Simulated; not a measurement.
# LiY7: what a guessed cell relaxes into, part 2 of 4

Where does this trial cell of LiY7 go when cell and atoms are let free?

DFT PBE, scalar-relativistic, plane waves, PAW. Earlier steps stand in the parts before.

**3. Coarse relaxation**

Contents of input.yaml:

```yaml
crystal:
  lattice:
    - [0.0, 4.37046523, 4.37046523]
    - [4.37046523, 0.0, 4.37046523]
    - [4.37046523, 4.37046523, 0.0]
  atoms:
    - { symbol: Li, position: [0.0, 0.0, 0.0] }
    - { symbol: "Y", position: [0.5, 0.0, 0.0] }
    - { symbol: "Y", position: [0.0, 0.5, 0.5] }
    - { symbol: "Y", position: [0.0, 0.5, 0.0] }
    - { symbol: "Y", position: [0.5, 0.0, 0.5] }
    - { symbol: "Y", position: [0.0, 0.0, 0.5] }
    - { symbol: "Y", position: [0.5, 0.5, 0.0] }
    - { symbol: "Y", position: [0.5, 0.5, 0.5] }
basis:
  ecutwfc: 420
kpoints:
  mp_grid: { grid: [4, 4, 4] }
hamiltonian:
  xc: pbe
scf:
  occupations: { method: gaussian, width: 0.1 }
  lower_state_search: "off"
output:
  forces: true
  stress: true
  eigenvalues: true
relax:
  adjacent_minimum: "off"
  f_tol: 0.04
  max_steps: 70
  cell: { stress_tol: 0.4 }
```

Command:

```
$ dft run input.yaml --threads 1 --pin off --max-ram 2560MiB --backend cpu --events-out ev --progress --plain --runs-dir out
```

Standard output:

```text
Warning: RAYON_NUM_THREADS=1 ignored (pool sized by the plan → 1); use --threads N
Engine: dft, x86_64-unknown-linux-gnu
Pseudopotentials: kind: paw
Pseudopotential: Li, paw, valence charge 3, recommended cutoff 420 eV (normal), Li.paw
Pseudopotential: Y, paw, valence charge 11, recommended cutoff 420 eV (normal), Y.paw
Functional definition: PBE
  parameter kappa = 0.804
  parameter beta = 0.06672455060314922
  exchange = pbe_x(kappa = kappa, mu = beta*pi^2/3)
  correlation = pbe_c(beta = beta)
Crystal: 8 atoms, lattice volume = 166.960 Å³
Basis set: ecut = 420 eV, 3287 PW (Γ), exchange–correlation on 90×90×90 points (8 copies of the dense FFT grid, shifted against one another)
Bands: 48, of which v1, the nominal top of the filled ones, is band 40 counted from 1 (39 counted from 0)
Symmetry: 48 space group operations
Space group: Fm-3m (ITA 225), of the structure as read, at distance tolerance 5.5e-5 Å
k-points: 8 of 64
Non-local potential: Li, projectors of the file, l = 0: 3, l = 1: 2, l = 2: 1
Non-local potential: Y, projectors of the file, l = 0: 3, l = 1: 2, l = 2: 2, l = 3: 1
PAW form: soft (Blöchl's): semilocal exchange-correlation on the pseudo side does not see the compensation charge
PAW one-centre angular grid: Li, 110 points (default); XC on 64 Gauss nodes
PAW one-centre angular grid: Y, 590 points (default); XC on 64 Gauss nodes
Initial density: superposition of atomic densities (neutral atoms: chi_scale 0, normalization atom), corrected by the library's trained network
Initial wavefunctions: pseudopotential atomic-orbital guess
Functional: x = pbe(κ = 0.804, μ = 0.2195149727645171), c = pbe(β = 0.06672455060314922)
SCF iter   1: F=—  HF=-27139.482586 eV  |F-HF|=—  |Δ(HF+E_count)|=         —  Δρ=3.25e-3  dr2=3.47e-2  ethr=1.77e-3  ⟨swp⟩=6.0  Hψ=1436  notcnv=0
preconditioner: auto → Resta (q_TF=auto, 2.413 Å⁻¹)  ε∞=3.1  [insulator: Δε(μ)=0.139 eV  Ē_g=15.834 eV  σ=0.100 eV  W_gap=0.59  n_scr=50 (ndim 8)  ℏωp=23.0 eV  f_vac=0.000  D(μ)=4.72/eV (n_scr^D=26)  ε∞_Penn≈3.1]
SCF iter   2: F=—  HF=-27139.470486 eV  |F-HF|=—  |Δ(HF+E_count)|=   1.21e-2  Δρ=1.53e-3  dr2=6.06e-3  ethr=4.34e-5  ⟨swp⟩=2.2  Hψ=572  notcnv=0
SCF iter   3: F=—  HF=-27139.468763 eV  |F-HF|=—  |Δ(HF+E_count)|=   1.72e-3  Δρ=3.24e-4  dr2=2.91e-4  ethr=7.57e-6  ⟨swp⟩=2.6  Hψ=662  notcnv=0
SCF iter   4: F=—  HF=-27139.468737 eV  |F-HF|=—  |Δ(HF+E_count)|=   2.65e-5  Δρ=1.38e-4  dr2=8.08e-5  ethr=3.64e-7  ⟨swp⟩=2.1  Hψ=464  notcnv=0
SCF iter   5: F=—  HF=-27139.468886 eV  |F-HF|=—  |Δ(HF+E_count)|=   1.49e-4  Δρ=3.91e-5  dr2=1.62e-6  ethr=1.01e-7  ⟨swp⟩=2.0  Hψ=442  notcnv=0
SCF iter   6: F=-27139.468886 eV  HF=-27139.468886 eV  |F-HF|=1.71e-8  |Δ(HF+E_count)|=   7.26e-8  Δρ=6.95e-6  dr2=4.03e-8  ethr=1.25e-10  ⟨swp⟩=15.5  Hψ=1753  notcnv=0
SCF 1 converged in 6 iterations: F = -27139.468886 eV  dr2 = 4.03e-8
relax step   1: F+E_penalty+E_count = -27139.46888573 eV  Δ(F+E_penalty+E_count) = +0.000e0 eV  max|allowed force component| = 1.989e-29 eV/Å  Δτ_max = 0.0000 Å  P = +26.194 GPa  Ω = 166.960 Å³  (6 SCF iters, dr2 threshold 1.00e-7 eV, accepted)
Crystal: 8 atoms, lattice volume = 192.588 Å³
Basis set: ecut = 420 eV, 3719 PW (Γ), exchange–correlation on 90×90×90 points (8 copies of the dense FFT grid, shifted against one another)
Initial density: handed on by an earlier stage of this run
Initial wavefunctions: those handed on with the density
iter 1 solved again at ethr=6.68e-5 eV; its pass at ethr=3.10e-3 eV (dr2=5.35e-2 eV) is discarded
SCF iter   1: F=—  HF=-27142.588269 eV  |F-HF|=—  |Δ(HF+E_count)|=         —  Δρ=4.96e-3  dr2=5.53e-2  ethr=6.68e-5  ⟨swp⟩=1.0  Hψ=1712  notcnv=0
preconditioner: auto → Kerker (q_TF=auto, 2.357 Å⁻¹)  [metal: Δε(μ)=0.092 eV  Ē_g=2.219 eV  σ=0.100 eV  W_gap=0.48  n_scr=50 (ndim 8)  ℏωp=12.6 eV  f_vac=0.000  D(μ)=6.07/eV (n_scr^D=58)]
SCF iter   2: F=—  HF=-27142.575197 eV  |F-HF|=—  |Δ(HF+E_count)|=   1.31e-2  Δρ=2.56e-3  dr2=1.64e-2  ethr=6.68e-5  ⟨swp⟩=1.9  Hψ=576  notcnv=0
SCF iter   3: F=—  HF=-27142.570246 eV  |F-HF|=—  |Δ(HF+E_count)|=   4.95e-3  Δρ=4.03e-4  dr2=8.70e-4  ethr=2.05e-5  ⟨swp⟩=2.1  Hψ=691  notcnv=0
SCF iter   4: F=—  HF=-27142.570058 eV  |F-HF|=—  |Δ(HF+E_count)|=   1.88e-4  Δρ=9.49e-5  dr2=5.04e-5  ethr=1.09e-6  ⟨swp⟩=2.0  Hψ=702  notcnv=0
SCF iter   5: F=—  HF=-27142.570212 eV  |F-HF|=—  |Δ(HF+E_count)|=   1.53e-4  Δρ=3.62e-5  dr2=4.08e-6  ethr=6.30e-8  ⟨swp⟩=2.0  Hψ=704  notcnv=0
SCF iter   6: F=-27142.570211 eV  HF=-27142.570211 eV  |F-HF|=4.67e-8  |Δ(HF+E_count)|=   1.05e-6  Δρ=7.63e-6  dr2=1.72e-7  ethr=1.00e-9  ⟨swp⟩=6.2  Hψ=1656  notcnv=0
SCF 2 converged in 6 iterations: F = -27142.570211 eV  dr2 = 1.72e-7
relax step   2: F+E_penalty+E_count = -27142.57021057 eV  Δ(F+E_penalty+E_count) = -3.101e0 eV  max|allowed force component| = 1.822e-29 eV/Å  Δτ_max = 0.0000 Å  P = +13.672 GPa  Ω = 192.588 Å³  energy of the carried Pulay correction = -8.174e-4 eV  (6 SCF iters, dr2 threshold 8.00e-7 eV, accepted)
Crystal: 8 atoms, lattice volume = 220.712 Å³
Basis set: ecut = 420 eV, 4285 PW (Γ), exchange–correlation on 90×90×90 points (8 copies of the dense FFT grid, shifted against one another)
iter 1 solved again at ethr=3.31e-5 eV; its pass at ethr=3.10e-3 eV (dr2=2.65e-2 eV) is discarded
SCF iter   1: F=—  HF=-27144.182851 eV  |F-HF|=—  |Δ(HF+E_count)|=         —  Δρ=3.27e-3  dr2=2.75e-2  ethr=3.31e-5  ⟨swp⟩=2.1  Hψ=1965  notcnv=0
preconditioner: auto → Kerker (q_TF=auto, 2.304 Å⁻¹)  [metal: Δε(μ)=0.031 eV  Ē_g=2.056 eV  σ=0.100 eV  W_gap=0.17  n_scr=58 (ndim 8)  ℏωp=11.7 eV  f_vac=0.000  D(μ)=7.56/eV (n_scr^D=58)]
SCF iter   2: F=—  HF=-27144.177864 eV  |F-HF|=—  |Δ(HF+E_count)|=   4.99e-3  Δρ=1.72e-3  dr2=8.98e-3  ethr=3.31e-5  ⟨swp⟩=1.2  Hψ=404  notcnv=0
SCF iter   3: F=—  HF=-27144.175901 eV  |F-HF|=—  |Δ(HF+E_count)|=   1.96e-3  Δρ=2.68e-4  dr2=5.28e-4  ethr=1.12e-5  ⟨swp⟩=2.0  Hψ=648  notcnv=0
SCF iter   4: F=—  HF=-27144.175961 eV  |F-HF|=—  |Δ(HF+E_count)|=   5.92e-5  Δρ=5.70e-5  dr2=1.72e-5  ethr=6.61e-7  ⟨swp⟩=2.0  Hψ=466  notcnv=0
SCF iter   5: F=—  HF=-27144.175958 eV  |F-HF|=—  |Δ(HF+E_count)|=   2.20e-6  Δρ=2.03e-5  dr2=1.27e-6  ethr=2.16e-8  ⟨swp⟩=2.0  Hψ=658  notcnv=0
SCF iter   6: F=-27144.175958 eV  HF=-27144.175958 eV  |F-HF|=2.26e-8  |Δ(HF+E_count)|=   1.89e-7  Δρ=5.07e-6  dr2=8.97e-8  ethr=1.00e-9  ⟨swp⟩=6.6  Hψ=1525  notcnv=0
SCF 3 converged in 6 iterations: F = -27144.175958 eV  dr2 = 8.97e-8
relax step   3: F+E_penalty+E_count = -27144.17595820 eV  Δ(F+E_penalty+E_count) = -1.606e0 eV  max|allowed force component| = 2.360e-29 eV/Å  Δτ_max = 0.0000 Å  P = +5.299 GPa  Ω = 220.712 Å³  energy of the carried Pulay correction = -1.528e-3 eV  (6 SCF iters, dr2 threshold 8.00e-7 eV, accepted)
Crystal: 8 atoms, lattice volume = 243.122 Å³
Basis set: ecut = 420 eV, 4693 PW (Γ), exchange–correlation on 90×90×90 points (8 copies of the dense FFT grid, shifted against one another)
iter 1 solved again at ethr=1.46e-5 eV; its pass at ethr=3.10e-3 eV (dr2=1.17e-2 eV) is discarded
SCF iter   1: F=—  HF=-27144.593100 eV  |F-HF|=—  |Δ(HF+E_count)|=         —  Δρ=1.73e-3  dr2=1.21e-2  ethr=1.46e-5  ⟨swp⟩=2.2  Hψ=2085  notcnv=0
preconditioner: auto → Kerker (q_TF=auto, 2.267 Å⁻¹)  [metal: Δε(μ)=0.070 eV  Ē_g=1.953 eV  σ=0.100 eV  W_gap=0.35  n_scr=58 (ndim 8)  ℏωp=11.2 eV  f_vac=0.000  D(μ)=7.93/eV (n_scr^D=58)]
SCF iter   2: F=—  HF=-27144.591663 eV  |F-HF|=—  |Δ(HF+E_count)|=   1.44e-3  Δρ=9.47e-4  dr2=3.93e-3  ethr=1.46e-5  ⟨swp⟩=1.9  Hψ=395  notcnv=0
SCF iter   3: F=—  HF=-27144.591074 eV  |F-HF|=—  |Δ(HF+E_count)|=   5.89e-4  Δρ=1.67e-4  dr2=2.36e-4  ethr=4.91e-6  ⟨swp⟩=2.0  Hψ=458  notcnv=0
SCF iter   4: F=—  HF=-27144.591212 eV  |F-HF|=—  |Δ(HF+E_count)|=   1.38e-4  Δρ=3.47e-5  dr2=5.64e-6  ethr=2.95e-7  ⟨swp⟩=2.0  Hψ=463  notcnv=0
SCF iter   5: F=-27144.591212 eV  HF=-27144.591212 eV  |F-HF|=5.57e-8  |Δ(HF+E_count)|=   1.25e-7  Δρ=1.22e-5  dr2=4.01e-7  ethr=1.00e-9  ⟨swp⟩=8.2  Hψ=1786  notcnv=0
SCF 4 converged in 5 iterations: F = -27144.591212 eV  dr2 = 4.01e-7
relax step   4: F+E_penalty+E_count = -27144.59121187 eV  Δ(F+E_penalty+E_count) = -4.153e-1 eV  max|allowed force component| = 1.880e-29 eV/Å  Δτ_max = 0.0000 Å  P = +0.901 GPa  Ω = 243.122 Å³  energy of the carried Pulay correction = -1.995e-3 eV  (5 SCF iters, dr2 threshold 8.00e-7 eV, accepted)
Crystal: 8 atoms, lattice volume = 248.284 Å³
Basis set: ecut = 420 eV, 4909 PW (Γ), exchange–correlation on 90×90×90 points (8 copies of the dense FFT grid, shifted against one another)
iter 1 solved again at ethr=7.35e-7 eV; its pass at ethr=3.10e-3 eV (dr2=5.88e-4 eV) is discarded
SCF iter   1: F=—  HF=-27144.606940 eV  |F-HF|=—  |Δ(HF+E_count)|=         —  Δρ=3.36e-4  dr2=5.86e-4  ethr=7.35e-7  ⟨swp⟩=3.2  Hψ=2130  notcnv=0
preconditioner: auto → Kerker (q_TF=auto, 2.259 Å⁻¹)  [metal: Δε(μ)=0.073 eV  Ē_g=1.931 eV  σ=0.100 eV  W_gap=0.36  n_scr=58 (ndim 8)  ℏωp=11.1 eV  f_vac=0.000  D(μ)=7.83/eV (n_scr^D=58)]
SCF iter   2: F=—  HF=-27144.606882 eV  |F-HF|=—  |Δ(HF+E_count)|=   5.81e-5  Δρ=1.91e-4  dr2=1.86e-4  ethr=7.32e-7  ⟨swp⟩=1.9  Hψ=404  notcnv=0
SCF iter   3: F=—  HF=-27144.606856 eV  |F-HF|=—  |Δ(HF+E_count)|=   2.51e-5  Δρ=3.69e-5  dr2=9.90e-6  ethr=2.33e-7  ⟨swp⟩=2.0  Hψ=455  notcnv=0
SCF iter   4: F=-27144.606855 eV  HF=-27144.606855 eV  |F-HF|=5.35e-8  |Δ(HF+E_count)|=   1.73e-6  Δρ=7.46e-6  dr2=1.80e-7  ethr=1.00e-9  ⟨swp⟩=3.4  Hψ=1624  notcnv=0
SCF 5 converged in 4 iterations: F = -27144.606855 eV  dr2 = 1.80e-7
relax step   5: F+E_penalty+E_count = -27144.60685460 eV  Δ(F+E_penalty+E_count) = -1.564e-2 eV  max|allowed force component| = 2.189e-29 eV/Å  Δτ_max = 0.0000 Å  P = +0.087 GPa  Ω = 248.284 Å³  energy of the carried Pulay correction = -2.092e-3 eV  (4 SCF iters, dr2 threshold 8.00e-7 eV, accepted)
Basis set: ecut = 420 eV, 4909 PW (Γ), exchange–correlation on 96×96×96 points (8 copies of the dense FFT grid, shifted against one another)
Initial wavefunctions: pseudopotential atomic-orbital guess (no wavefunctions were taken with the density)
iter 1 solved again at ethr=1.29e-6 eV; its pass at ethr=3.10e-3 eV (dr2=1.03e-3 eV) is discarded
SCF iter   1: F=—  HF=-27144.617157 eV  |F-HF|=—  |Δ(HF+E_count)|=         —  Δρ=3.78e-4  dr2=3.93e-5  ethr=1.29e-6  ⟨swp⟩=8.5  Hψ=2942  notcnv=1
preconditioner: auto → Kerker (q_TF=auto, 2.259 Å⁻¹)  [metal: Δε(μ)=0.075 eV  Ē_g=1.931 eV  σ=0.100 eV  W_gap=0.37  n_scr=58 (ndim 8)  ℏωp=11.1 eV  f_vac=0.000  D(μ)=7.75/eV (n_scr^D=58)]
SCF iter   2: F=—  HF=-27144.618097 eV  |F-HF|=—  |Δ(HF+E_count)|=   9.41e-4  Δρ=1.93e-4  dr2=9.18e-6  ethr=4.91e-8  ⟨swp⟩=2.0  Hψ=704  notcnv=0
SCF iter   3: F=—  HF=-27144.618424 eV  |F-HF|=—  |Δ(HF+E_count)|=   3.27e-4  Δρ=1.82e-5  dr2=8.47e-7  ethr=1.15e-8  ⟨swp⟩=2.0  Hψ=707  notcnv=0
SCF iter   4: F=—  HF=-27144.618198 eV  |F-HF|=—  |Δ(HF+E_count)|=   2.27e-4  Δρ=4.56e-6  dr2=1.55e-7  ethr=1.06e-9  ⟨swp⟩=2.0  Hψ=689  notcnv=0
SCF iter   5: F=—  HF=-27144.618198 eV  |F-HF|=—  |Δ(HF+E_count)|=   1.15e-8  Δρ=1.06e-6  dr2=1.01e-8  ethr=1.93e-10  ⟨swp⟩=2.0  Hψ=459  notcnv=0
SCF iter   6: F=-27144.618198 eV  HF=-27144.618198 eV  |F-HF|=1.75e-10  |Δ(HF+E_count)|=   2.66e-9  Δρ=2.99e-7  dr2=4.27e-10  ethr=6.40e-12  ⟨swp⟩=5.4  Hψ=1191  notcnv=0
SCF 6 converged in 6 iterations: F = -27144.618198 eV  dr2 = 4.27e-10
relax step   6: F+E_penalty+E_count = -27144.61819780 eV  Δ(F+E_penalty+E_count) = -1.134e-2 eV  max|allowed force component| = 1.320e-29 eV/Å  Δτ_max = 0.0000 Å  P = +0.189 GPa  Ω = 248.284 Å³  stress off target by 1.89e-1 GPa  SCF on the basis re-selected at this cell (its energy is not comparable with the rows above)  (6 SCF iters)
basis re-selected at this cell: Δ(F+E_penalty+E_count) = -1.134e-2 eV, ΔP = +0.102 GPa vs the last step (what re-selecting the basis moved, of the pressure what is left beyond the Pulay correction that the steps carried, after the strain that the cell walked since its last selection, with what the two solves' SCF thresholds leave and, on support functions, any second-order correction that the steps lacked; it is no measure of the basis error at this ecutwfc). The dense FFT grid was sized anew with the basis: this SCF ran on 48×48×48 points, the steps before it on 45×45×45, so part of this shift can come from that change (see relax.cell in the input reference). This SCF's stress stands 1.89e-1 GPa from its target on what of the cell is left free (relax.cell.stress_tol is 4.00e-1 GPa) and its largest allowed force component is 1.32e-29 eV/Å (relax.f_tol is 4.00e-2 eV/Å): within both
SCF converged after 6 iterations
Free energy (F): -27144.618198 eV
Harris-Foulkes:  -27144.618198 eV  (|F-HF|=1.75e-10)
Internal energy: -27144.579473 eV  (E = F + TS)
E sigma→0 (E₀):  -27144.598835 eV
Entropy (-TS):   -0.038725 eV (-4.841 meV/atom)
Fermi energy:    8.774807 eV
--- Per-component energies (eV) ---
  E_band       = -965.609815
  E_kinetic    = 2154.886076
  E_local      = -4642.171049  (includes V_loc(G=0)·N_el)
  E_nonlocal   = 319.122539
  E_hartree    = 1495.760141
  E_xc         = -1220.758687
  E_vxc        = -1402.987682  (∫ρ·V_xc dr)
  E_paw        = -19798.832348  (= ΣΔE_a)
  E_vpaw       = -385.980390  (= ΣTr[D̂ρ^β])
  E_aug_tail   = 0.000033  (compensation charges beyond the density's cutoff)
  E_ewald      = -5452.586178
  E_smearing   = -0.038725  (= −TS)
  E_closure    = -0.000000  (closes the sum)
  Σ components = -27144.618198   (vs F -27144.618198, Δ=0.00e0)
--- Forces (eV/Å), atoms counted from 1 ---
  atom   1  Li     0.00000000     0.00000000    -0.00000000
  atom   2  Y      0.00000000    -0.00000000    -0.00000000
  atom   3  Y      0.00000000     0.00000000     0.00000000
  atom   4  Y      0.00000000    -0.00000000    -0.00000000
  atom   5  Y      0.00000000    -0.00000000     0.00000000
  atom   6  Y      0.00000000    -0.00000000    -0.00000000
  atom   7  Y      0.00000000    -0.00000000    -0.00000000
  atom   8  Y      0.00000000     0.00000000     0.00000000
  max |Σ_I F_I| component: 9.46e-29 eV/Å
--- Stress (GPa, compression-positive) ---
        0.189293      -0.000000      -0.000000
       -0.000000       0.189293      -0.000000
       -0.000000       0.000000       0.189293
  P = ⅓ Tr σ = 0.1893 GPa (1.893 kbar)
--- Band table (eV; the first three rows and the last of 8) ---
  k-point 0: bands = ["-36.9964", "-33.9473", "-33.8913", "-33.8913", "-33.8913", "-33.8654", "-33.8654", "-33.5620", "-14.2779", "-14.1890", "-14.1890", "-14.1890", "-14.1423", "-14.1423", "-14.1423", "-13.8754", "-13.8754", "-13.8754", "-13.7302", "-13.7302", "-13.7302", "-13.7183", "-13.7183", "-13.7183", "-13.7074", "-13.7074", "-13.4770", "-13.4770", "-13.4770", "4.1565", "6.8269", "6.9549", "6.9549", "6.9549", "7.0635", "7.3831", "7.3831", "8.2648", "8.2648", "8.2648", "9.2939", "9.2939", "9.2939", "9.5117", "10.3598", "10.3598", "10.3598", "10.4526"]
  k-point 1: bands = ["-36.9964", "-33.9389", "-33.8993", "-33.8875", "-33.8875", "-33.8692", "-33.8692", "-33.5627", "-14.2310", "-14.1586", "-14.1453", "-14.1453", "-14.1121", "-14.1010", "-14.1010", "-13.8970", "-13.8970", "-13.8564", "-13.7899", "-13.7718", "-13.7718", "-13.7380", "-13.7330", "-13.7330", "-13.7123", "-13.7123", "-13.5373", "-13.4864", "-13.4864", "4.5330", "6.5822", "7.0981", "7.2268", "7.2268", "7.2876", "7.5568", "7.5568", "8.2320", "8.4396", "8.4396", "8.9955", "9.1465", "9.1465", "9.3425", "10.1024", "10.1470", "10.1470", "10.2474"]
  k-point 2: bands = ["-36.9964", "-33.9195", "-33.9181", "-33.8784", "-33.8784", "-33.8784", "-33.8784", "-33.5634", "-14.1775", "-14.1605", "-14.0860", "-14.0860", "-14.0428", "-14.0428", "-13.9680", "-13.9310", "-13.9102", "-13.9102", "-13.8724", "-13.8724", "-13.8264", "-13.7687", "-13.7358", "-13.7358", "-13.7111", "-13.7111", "-13.6043", "-13.4959", "-13.4959", "5.3735", "5.6775", "7.4541", "7.4541", "7.4761", "7.6505", "8.1012", "8.1012", "8.3189", "8.3912", "8.3912", "8.4504", "9.1383", "9.1383", "9.4585", "9.5101", "9.6087", "9.6087", "9.6715"]
  k-point 7: bands = ["-36.9964", "-33.9104", "-33.9104", "-33.8927", "-33.8917", "-33.8729", "-33.8729", "-33.5638", "-14.0792", "-14.0792", "-14.0770", "-14.0376", "-14.0251", "-13.9982", "-13.9729", "-13.9337", "-13.9337", "-13.9284", "-13.9284", "-13.9282", "-13.8101", "-13.8056", "-13.7791", "-13.7549", "-13.7322", "-13.7322", "-13.5551", "-13.5551", "-13.5174", "6.2115", "6.2115", "6.2848", "6.6026", "8.0834", "8.0984", "8.0984", "8.3852", "8.7063", "8.7063", "8.8458", "8.9181", "8.9317", "8.9317", "9.0045", "9.0481", "9.0869", "9.7037", "9.7037"]
--- Relaxed structure (5 steps of the walk, 5 accepted, 1 SCFs on fresh bases) ---
  F+E_penalty+E_count = -27144.61819780 eV   max|allowed force component| = 1.320e-29 eV/Å   (the final SCF, on the basis selected at the relaxed cell)
  cell:  # Å, volume = 248.2837 Å³
    - [-6.34931124411599e-34, 4.988531890967489, 4.988531890967489]
    - [4.988531890967489, -2.3470557426525307e-33, 4.988531890967489]
    - [4.988531890967489, 4.988531890967489, -1.8618011717072398e-33]
  atoms:
    - { symbol: Li, position: [-3.870156433819653e-36, 5.258006589522129e-36, 4.51477159001156e-36] }
    - { symbol: Y, position: [0.5, 0.0, 0.0] }
    - { symbol: Y, position: [0.0, 0.5, 0.5] }
    - { symbol: Y, position: [0.0, 0.5, 0.0] }
    - { symbol: Y, position: [0.5, 0.0, 0.5] }
    - { symbol: Y, position: [-9.341344118991096e-35, -9.341344118991096e-35, 0.5] }
    - { symbol: Y, position: [0.5, 0.5, 0.0] }
    - { symbol: Y, position: [0.5, 0.5, 0.5] }
```

It took 20 s on 1 thread of AMD EPYC 7B13 (Zen 3), shared host; peak memory 0.52 GiB.

The steps of the relaxation:

| step | E - E(step 1) (eV/cell) | largest force component (eV/Å) | pressure (GPa) | volume (Å³) |
| --- | --- | --- | --- | --- |
| 1 | 0.0000 | 0.0000 | 26.19 | 166.96 |
| 2 | -3.1013 | 0.0000 | 13.67 | 192.59 |
| 3 | -4.7071 | 0.0000 | 5.30 | 220.71 |
| 4 | -5.1223 | 0.0000 | 0.90 | 243.12 |
| 5 | -5.1380 | 0.0000 | 0.09 | 248.28 |
| 6 | -5.1493 | 0.0000 | 0.19 | 248.28 |

Step 1 is the start. Step 6 repeats the geometry before it on a plane-wave basis chosen anew for that cell, so its energy need not be comparable with the rows above.

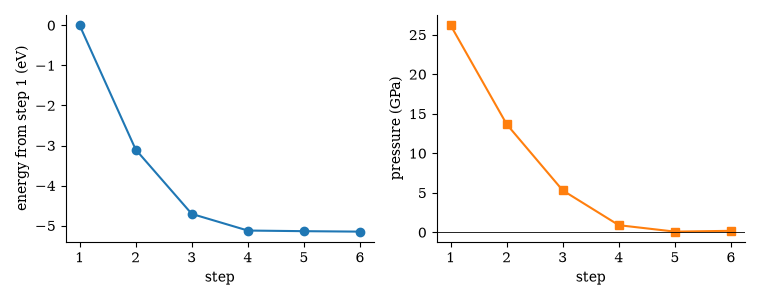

Energy and pressure along the relaxation.

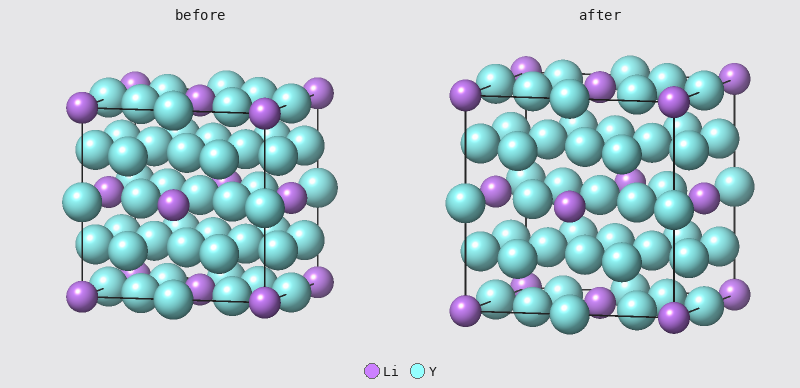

Before and after, at one scale.

Lengths and angles in the start's conventional setting:

|  | before | after | change |
| --- | --- | --- | --- |
| a (Å) | 8.741 | 9.977 | +14.1 % |
| b (Å) | 8.741 | 9.977 | +14.1 % |
| c (Å) | 8.741 | 9.977 | +14.1 % |
| volume (Å³/atom) | 20.87 | 31.04 | +48.7 % |
| shortest distance (Å) | 3.090 | 3.527 | +14.1 % |
| space group (0.01 Å) | Fm-3m | Fm-3m | same |

The run keeps the 48 symmetry operations of the start, so it could not have lowered the symmetry.

(Continued in part 3 of 4.)
